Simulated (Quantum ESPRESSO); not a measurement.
# Fixed-spin-moment curve of GdRh

Wanted: E(M) for GdRh from a parallel start.

Program: Quantum ESPRESSO 7.5. Level of theory: PBE with U = 6 eV on Gd f (atomic projectors); plane waves with SSSP 1.3 efficiency PBE potentials, no spin-orbit coupling. Results are calculated unless marked as measured.

### Step 1. The starting structure

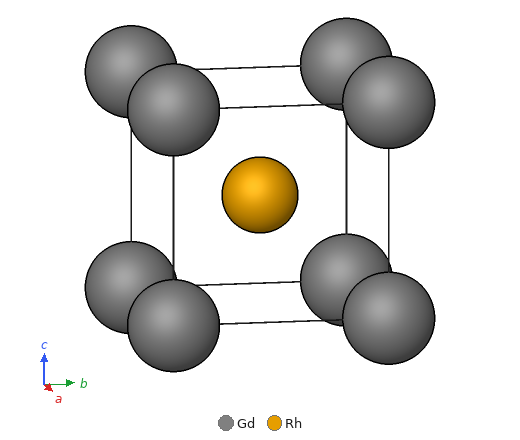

The starting structure, seen slightly off an axis (gadolinium grey, rhodium orange). Some periodic images of atoms are drawn too.

The cell comes from the Crystallography Open Database.

### Step 2. The free run

Input file pw.in:

```
&CONTROL
  calculation = 'scf'
  prefix = 'pwscf'
  outdir = './tmp'
  pseudo_dir = './pseudo'
  disk_io = 'nowf'
/
&SYSTEM
  ibrav = 0
  nat = 2
  ntyp = 2
  ecutwfc = 60
  ecutrho = 400
  nbnd = 28
  occupations = 'smearing'
  smearing = 'fd'
  degauss = 0.00999582
  nspin = 2
  starting_magnetization(1) = 0.3889
  starting_magnetization(2) = 0
/
&ELECTRONS
  conv_thr = 4d-09
  electron_maxstep = 150
  mixing_beta = 0.3
/
ATOMIC_SPECIES
Gd    157.2500 Gd.paw.z_18.atompaw.wentzcovitch.v1.2.upf
Rh    102.9055 Rh_ONCV_PBE-1.0.oncvpsp.upf
CELL_PARAMETERS angstrom
   3.4350000000    0.0000000000    0.0000000000
   0.0000000000    3.4350000000    0.0000000000
   0.0000000000    0.0000000000    3.4350000000
ATOMIC_POSITIONS crystal
Gd      0.0000000000    0.0000000000    0.0000000000
Rh      0.5000000000    0.5000000000    0.5000000000
K_POINTS automatic
8 8 8 0 0 0
HUBBARD {atomic}
U Gd-4f 6.0000
```

Run with:

```bash
> OMP_NUM_THREADS=1 mpirun -n 2 pw.x -nk 2 -in pw.in > pw.out
```

The log of the run:

```text
Program PWSCF v.7.5 starts

     file Gd.paw.z_18.atompaw.wentzcovitch.v1.2.upf: wavefunction(s)  6S 0P 5D 0D 4F 0F renormalized
     Message from routine setup:
     using ibrav=0 with symmetry is DISCOURAGED, use correct ibrav instead

     K-points division:     npool     =       2
     Subspace diagonalization in iterative solution of the eigenvalue problem:

     G-vector sticks info
     --------------------
     sticks:   dense  smooth     PW     G-vecs:    dense   smooth      PW
     Sum        1353     797    241                37073    17077    2945

     Using Slab Decomposition

     bravais-lattice index     =            0
     lattice parameter (alat)  =       6.4912  a.u.
     unit-cell volume          =     273.5123 (a.u.)^3
     number of atoms/cell      =            2
     number of atomic types    =            2
     number of electrons       =        35.00
     number of Kohn-Sham states=           28
     kinetic-energy cutoff     =      60.0000  Ry
     charge density cutoff     =     400.0000  Ry
     scf convergence threshold =      4.0E-09
     mixing beta               =       0.3000
     number of iterations used =            8  plain     mixing
     Exchange-correlation= PBE
                           (   1   4   3   4   0   0   0)
     Hubbard projectors: atomic
     Hubbard parameters of DFT+U (Dudarev formulation) in eV:
     U(Gd-4f) =  6.0000

     Internal variables: lda_plus_u =T, lda_plus_u_kind = 0

     Internal variables: orbital_resolved =F, hub_pot_fix =F, apply_U = F

     celldm(1)=   6.491209  celldm(2)=   0.000000  celldm(3)=   0.000000
     celldm(4)=   0.000000  celldm(5)=   0.000000  celldm(6)=   0.000000

     crystal axes: (cart. coord. in units of alat)
               a(1) = (   1.000000   0.000000   0.000000 )
               a(2) = (   0.000000   1.000000   0.000000 )
               a(3) = (   0.000000   0.000000   1.000000 )

     reciprocal axes: (cart. coord. in units 2 pi/alat)
               b(1) = (  1.000000  0.000000  0.000000 )
               b(2) = (  0.000000  1.000000  0.000000 )
               b(3) = (  0.000000  0.000000  1.000000 )

     PseudoPot. # 1 for Gd read from file:
     Gd.paw.z_18.atompaw.wentzcovitch.v1.2.upf
     Pseudo is Projector augmented-wave + core cor, Zval = 18.0
     Generated using ATOMPAW code
     Shape of augmentation charge: BESSEL
     Using radial grid of 1110 points,  8 beta functions with:
                l(1) =   0
                l(2) =   0
                l(3) =   1
                l(4) =   1
                l(5) =   2
                l(6) =   2
                l(7) =   3
                l(8) =   3
     Q(r) pseudized with 0 coefficients

     PseudoPot. # 2 for Rh read from file:
     Rh_ONCV_PBE-1.0.oncvpsp.upf
     Pseudo is Norm-conserving, Zval = 17.0
     Generated using ONCVPSP code by D. R. Hamann
     Using radial grid of 1442 points,  6 beta functions with:
                l(1) =   0
                l(2) =   0
                l(3) =   1
                l(4) =   1
                l(5) =   2
                l(6) =   2

     atomic species   valence    mass     pseudopotential
     Gd               18.00   157.25000     Gd( 1.00)
     Rh               17.00   102.90550     Rh( 1.00)

     Starting magnetic structure
     atomic species   magnetization
     Gd              0.389
     Rh              0.000

     48 Sym. Ops., with inversion, found

   Cartesian axes

     site n.     atom                  positions (alat units)
         1        Gd     tau(   1) = (   0.0000000   0.0000000   0.0000000  )
         2        Rh     tau(   2) = (   0.5000000   0.5000000   0.5000000  )

     number of k points=    35  Fermi-Dirac smearing, width (Ry)=  0.0100
                       cart. coord. in units 2pi/alat
        k(    1) = (   0.0000000   0.0000000   0.0000000), wk =   0.0019531
        k(    2) = (   0.0000000   0.0000000   0.1250000), wk =   0.0117188
        k(    3) = (   0.0000000   0.0000000   0.2500000), wk =   0.0117188
        k(    4) = (   0.0000000   0.0000000   0.3750000), wk =   0.0117188
        k(    5) = (   0.0000000   0.0000000  -0.5000000), wk =   0.0058594
        [... 30 further k-points ...]

     Dense  grid:    37073 G-vectors     FFT dimensions: (  45,  45,  45)

     Smooth grid:    17077 G-vectors     FFT dimensions: (  36,  36,  36)

     Generating pointlists ...
     new r_m :   0.3572 (alat units)  2.3189 (a.u.) for type    1
     new r_m :   0.3572 (alat units)  2.3189 (a.u.) for type    2

     Initial potential from superposition of free atoms

     starting charge      34.9944, renormalised to      35.0000

     STARTING HUBBARD OCCUPATIONS:

     =================== HUBBARD OCCUPATIONS ===================
     ------------------------ ATOM    1 ------------------------
     Tr[ns(  1)] (up, down, total) =   7.00000  0.00000  7.00000
     Atomic magnetic moment for atom   1 =   7.00000
     [... lines left out ...]
     Number of occupied Hubbard levels =    7.0000

     Atomic wfc used for Hubbard projectors are NOT orthogonalized

     Starting wfcs are   42 randomized atomic wfcs
     Checking if some PAW data can be deallocated...

     Self-consistent Calculation

     iteration #  1     ecut=    60.00 Ry     beta= 0.30
     Davidson diagonalization with overlap
     ethr =  1.00E-02,  avg # of iterations =  5.4

     =================== HUBBARD OCCUPATIONS ===================
     ------------------------ ATOM    1 ------------------------
     Tr[ns(  1)] (up, down, total) =   6.99532  0.02500  7.02032
     Atomic magnetic moment for atom   1 =   6.97032
     [... lines left out ...]
     Number of occupied Hubbard levels =    7.0203

     total energy              =    -900.74584788 Ry
     estimated scf accuracy    <       0.72997652 Ry

     total magnetization       =     7.37 Bohr mag/cell
     absolute magnetization    =     7.53 Bohr mag/cell

     iteration #  2     ecut=    60.00 Ry     beta= 0.30
     Davidson diagonalization with overlap
     ethr =  2.09E-03,  avg # of iterations =  2.1

     total energy              =    -900.88379926 Ry
     estimated scf accuracy    <       0.46498659 Ry

     total magnetization       =     7.30 Bohr mag/cell
     absolute magnetization    =     7.86 Bohr mag/cell

     iteration #  3     ecut=    60.00 Ry     beta= 0.30
     Davidson diagonalization with overlap
     ethr =  1.33E-03,  avg # of iterations =  1.5

     total energy              =    -901.01307534 Ry
     estimated scf accuracy    <       0.10292704 Ry

     total magnetization       =     7.34 Bohr mag/cell
     absolute magnetization    =     7.64 Bohr mag/cell

     [... further iterations left out ...]

     iteration # 12     ecut=    60.00 Ry     beta= 0.30
     Davidson diagonalization with overlap
     ethr =  4.49E-10,  avg # of iterations =  3.2

     total energy              =    -901.02430753 Ry
     estimated scf accuracy    <       0.00000008 Ry

     total magnetization       =     7.12 Bohr mag/cell
     absolute magnetization    =     7.43 Bohr mag/cell

     iteration # 13     ecut=    60.00 Ry     beta= 0.30
     Davidson diagonalization with overlap
     ethr =  2.24E-10,  avg # of iterations =  2.0

     total energy              =    -901.02430751 Ry
     estimated scf accuracy    <       0.00000013 Ry

     total magnetization       =     7.12 Bohr mag/cell
     absolute magnetization    =     7.43 Bohr mag/cell

     iteration # 14     ecut=    60.00 Ry     beta= 0.30
     Davidson diagonalization with overlap
     ethr =  2.24E-10,  avg # of iterations =  2.0

     total energy              =    -901.02430756 Ry
     estimated scf accuracy    <          4.2E-09 Ry

     total magnetization       =     7.12 Bohr mag/cell
     absolute magnetization    =     7.43 Bohr mag/cell

     iteration # 15     ecut=    60.00 Ry     beta= 0.30
     Davidson diagonalization with overlap
     ethr =  1.20E-11,  avg # of iterations =  2.5

     Magnetic moment per site  (integrated on atomic sphere of radius R)
     atom   1 (R=0.357)  charge= 15.6073  magn=  7.0861
     atom   2 (R=0.357)  charge= 15.9982  magn= -0.1462

     End of self-consistent calculation

     =================== HUBBARD OCCUPATIONS ===================
     ------------------------ ATOM    1 ------------------------
     Tr[ns(  1)] (up, down, total) =   7.00129  0.03877  7.04006
     Atomic magnetic moment for atom   1 =   6.96252
     [... lines left out ...]
     Number of occupied Hubbard levels =    7.0401

     [... lines left out ...]
     the Fermi energy is    17.9654 ev

!    total energy              =    -901.02430756 Ry
     estimated scf accuracy    <          1.9E-09 Ry
     smearing contrib. (-TS)   =      -0.00590675 Ry
     internal energy E=F+TS    =    -901.01840081 Ry

     The total energy is F=E-TS. E is the sum of the following terms:
     one-electron contribution =    -141.31756862 Ry
     hartree contribution      =      95.20683367 Ry
     xc contribution           =     -45.73832075 Ry
     ewald contribution        =    -343.54895780 Ry
     Hubbard energy            =       0.00821383 Ry
     one-center paw contrib.   =    -465.62860114 Ry

     total magnetization       =     7.12 Bohr mag/cell
     absolute magnetization    =     7.43 Bohr mag/cell

     convergence has been achieved in  15 iterations

=------------------------------------------------------------------------------=
   JOB DONE.
=------------------------------------------------------------------------------=
```

Wall time 33 s (2 MPI ranks of AMD EPYC 9R45, shared host); peak memory 0.56 GiB; 65 s of CPU time.

Spin moment in the atom's sphere by atom:

| atom | spin moment in the atom's sphere (μB) |
| --- | --- |
| Gd1 | 7.09 |
| Rh2 | -0.15 |

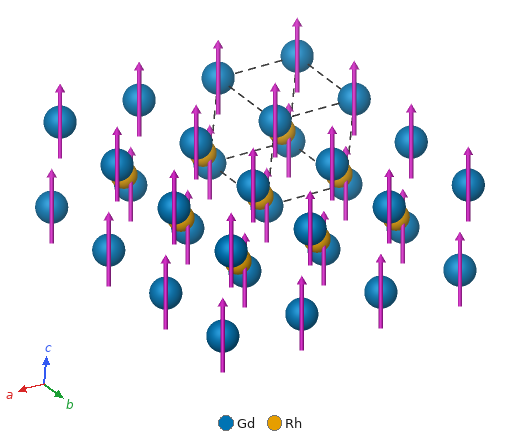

Spin moment in the atom's sphere as arrows, the longest 7.09 μB. Up and down stand for the sign. Arrows give size and sign along the axis of quantisation, drawn up and down the page. 3×3×1 cells are drawn. Some periodic images of atoms are drawn too.

This step gave:

- smearing term TS: 0.08037 eV
- magnetization: 7.124 μB
- absolute magnetization: 7.433 μB
- final state: ferromagnetic

### Step 3. Moment fixed at 0 μB

The two spin channels are filled to separate Fermi energies, so that the total moment meets the target. Half of the up one less the down one is the slope dE/dM.

Changes to pw.in since step 2:

```diff
@@ -13,3 +13,3 @@
   ecutrho = 400
-  nbnd = 28
+  nbnd = 30
   occupations = 'smearing'
@@ -18,4 +18,5 @@
   nspin = 2
-  starting_magnetization(1) = 0.3889
+  starting_magnetization(1) = 0.0194
   starting_magnetization(2) = 0
+  tot_magnetization = 0
 /
```

The log of the run:

```text
     [... lines left out ...]
Program PWSCF v.7.5 starts
     [... lines left out ...]
     number of atoms/cell      =            2
     [... lines left out ...]
     number of electrons       =        35.00 (up:  17.50, down:  17.50)
     number of Kohn-Sham states=           30
     kinetic-energy cutoff     =      60.0000  Ry
     charge density cutoff     =     400.0000  Ry
     scf convergence threshold =      4.0E-09
     [... lines left out ...]
     48 Sym. Ops., with inversion, found
     [... lines left out ...]
     number of k points=    35  Fermi-Dirac smearing, width (Ry)=  0.0100
     [... lines left out ...]
     iteration # 24     ecut=    60.00 Ry     beta= 0.30
     [... lines left out ...]
     Magnetic moment per site  (integrated on atomic sphere of radius R)
     atom   1 (R=0.357)  charge= 15.8067  magn=  1.3976
     atom   2 (R=0.357)  charge= 15.9227  magn= -1.0761
     [... lines left out ...]
     Tr[ns(  1)] (up, down, total) =   4.58674  3.00129  7.58803
     [... lines left out ...]
     the spin up/dw Fermi energies are    16.5688   18.7418 ev
!    total energy              =    -900.14820114 Ry
     estimated scf accuracy    <          3.4E-10 Ry
     smearing contrib. (-TS)   =      -0.02995646 Ry
     [... lines left out ...]
     total magnetization       =     0.00 Bohr mag/cell
     absolute magnetization    =     2.88 Bohr mag/cell
     convergence has been achieved in  24 iterations
```

Wall time 48 s (2 MPI ranks); peak memory 0.58 GiB; 97 s of CPU time.

This step gave:

```yaml
magnetization: 0 μB
absolute_magnetization: 2.884 μB
half_the_difference_of_the_two_fermi_energies: -1086 meV
largest_moment: 1.398 μB
```

### Step 4. Moment fixed at 1.202 μB

Changes to pw.in since step 3:

```diff
@@ -18,5 +18,5 @@
   nspin = 2
-  starting_magnetization(1) = 0.0194
+  starting_magnetization(1) = 0.0668
   starting_magnetization(2) = 0
-  tot_magnetization = 0
+  tot_magnetization = 1.202
 /
```

The log of the run:

```text
     [... lines left out ...]
Program PWSCF v.7.5 starts
     [... lines left out ...]
     number of atoms/cell      =            2
     [... lines left out ...]
     number of electrons       =        35.00 (up:  18.10, down:  16.90)
     number of Kohn-Sham states=           30
     kinetic-energy cutoff     =      60.0000  Ry
     charge density cutoff     =     400.0000  Ry
     scf convergence threshold =      4.0E-09
     [... lines left out ...]
     48 Sym. Ops., with inversion, found
     [... lines left out ...]
     number of k points=    35  Fermi-Dirac smearing, width (Ry)=  0.0100
     [... lines left out ...]
     iteration # 17     ecut=    60.00 Ry     beta= 0.30
     [... lines left out ...]
     Magnetic moment per site  (integrated on atomic sphere of radius R)
     atom   1 (R=0.357)  charge= 15.8849  magn=  5.8196
     atom   2 (R=0.357)  charge= 15.6029  magn= -2.8643
     [... lines left out ...]
     Tr[ns(  1)] (up, down, total) =   6.98026  0.08998  7.07024
     [... lines left out ...]
     the spin up/dw Fermi energies are    15.1699   21.1742 ev
!    total energy              =    -900.32646686 Ry
     estimated scf accuracy    <          2.5E-09 Ry
     smearing contrib. (-TS)   =      -0.01857044 Ry
     [... lines left out ...]
     total magnetization       =     1.20 Bohr mag/cell
     absolute magnetization    =    11.31 Bohr mag/cell
     convergence has been achieved in  17 iterations
```

Run time: 37 s. Hardware: 2 MPI ranks; peak memory 0.57 GiB; 73 s of CPU time.

Spin moment in the atom's sphere by atom:

| atom | spin moment in the atom's sphere (μB) |
| --- | --- |
| Gd1 | 5.82 |
| Rh2 | -2.86 |

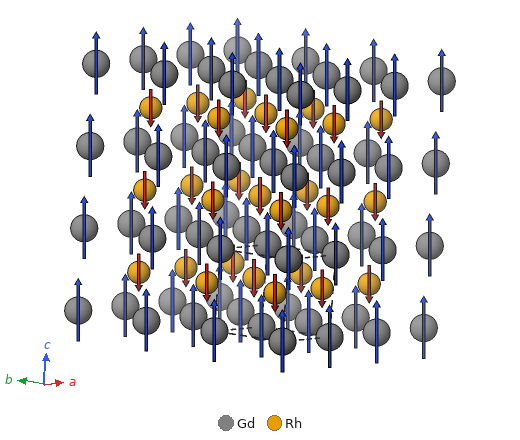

Spin moment in the atom's sphere as arrows, the longest 5.82 μB. Up and down stand for the sign. Arrows give size and sign along the axis of quantisation, drawn up and down the page. The two directions have two colours. 3×3×3 cells are drawn. Some periodic images of atoms are drawn too.

Read from the output:

| Quantity | Value |
| --- | --- |
| magnetization | 1.202 μB |
| absolute magnetization | 11.31 μB |
| half the difference of the two Fermi energies | -3002 meV |

### Step 5. Moment fixed at 2.404 μB

Changes to pw.in since step 4:

```diff
@@ -13,3 +13,3 @@
   ecutrho = 400
-  nbnd = 30
+  nbnd = 31
   occupations = 'smearing'
@@ -18,5 +18,5 @@
   nspin = 2
-  starting_magnetization(1) = 0.0668
+  starting_magnetization(1) = 0.1336
   starting_magnetization(2) = 0
-  tot_magnetization = 1.202
+  tot_magnetization = 2.404
 /
```

The log of the run:

```text
     [... lines left out ...]
Program PWSCF v.7.5 starts
     [... lines left out ...]
     number of atoms/cell      =            2
     [... lines left out ...]
     number of electrons       =        35.00 (up:  18.70, down:  16.30)
     number of Kohn-Sham states=           31
     kinetic-energy cutoff     =      60.0000  Ry
     charge density cutoff     =     400.0000  Ry
     scf convergence threshold =      4.0E-09
     [... lines left out ...]
     48 Sym. Ops., with inversion, found
     [... lines left out ...]
     number of k points=    35  Fermi-Dirac smearing, width (Ry)=  0.0100
     [... lines left out ...]
     iteration # 14     ecut=    60.00 Ry     beta= 0.30
     [... lines left out ...]
     Magnetic moment per site  (integrated on atomic sphere of radius R)
     atom   1 (R=0.357)  charge= 15.7929  magn=  6.1225
     atom   2 (R=0.357)  charge= 15.7302  magn= -2.3643
     [... lines left out ...]
     Tr[ns(  1)] (up, down, total) =   6.99153  0.06288  7.05440
     [... lines left out ...]
     the spin up/dw Fermi energies are    15.6849   20.4261 ev
!    total energy              =    -900.56307360 Ry
     estimated scf accuracy    <          3.0E-09 Ry
     smearing contrib. (-TS)   =      -0.01578877 Ry
     [... lines left out ...]
     total magnetization       =     2.40 Bohr mag/cell
     absolute magnetization    =    10.40 Bohr mag/cell
     convergence has been achieved in  14 iterations
```

Wall time 31 s (2 MPI ranks); peak memory 0.57 GiB.

Numbers from this step:

```
magnetization                                 : 2.404 μB
absolute magnetization                        : 10.4 μB
half the difference of the two Fermi energies : -2371 meV
largest moment                                : 6.122 μB
```

(Continued in part 2 of 2.)

[Logs and program files are shortened in this print: banners, set-up blocks, solver, clock and traceback lines can be left out without a mark of their own.]

[Logs are printed without paths, hosts, clocks, repeated set-up lines and the standing remarks that a program may print on its own settings, such as how far it seeks lower states.]

[Hosts, paths, dates, database ids (printed as entryN), source tags and the programs' standing remarks are cut or masked in the printed files.]

[Where a cell is said to come from a database of computed structures, the database is the Materials Project.]
